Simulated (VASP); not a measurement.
# Which axis? Three views of LaRu₂Ge₂

LaRu₂Ge₂, tetragonal, space group I4/mmm (No. 139), with a = 4.327 Å and c = 10.176 Å. The picture shows the structure after relaxing cell and atoms with PBE in VASP.

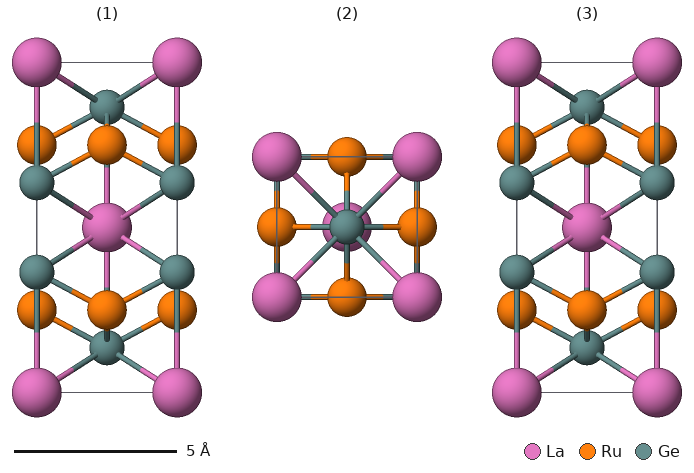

**Which panel looks down c?** Panel (2). Down c the outline of a tetragonal cell is a square, 4.33 Å on a side. The other two show rectangles of 4.33 by 10.18 Å.

Atoms that lie behind one another merge in such a view: the 27 balls drawn show at 17 places down a, 17 places down b and 9 places down c.

The run says nothing on whether this crystal structure is the stable one.

Cost of the run (VASP, cell relaxation, PBE, LaGe2Ru2, 5 atoms, k-mesh 8×8×8, cutoff 450 eV): 1.7 min of wall time on 8 MPI ranks of Intel Xeon 6975P-C (Granite Rapids), shared host.
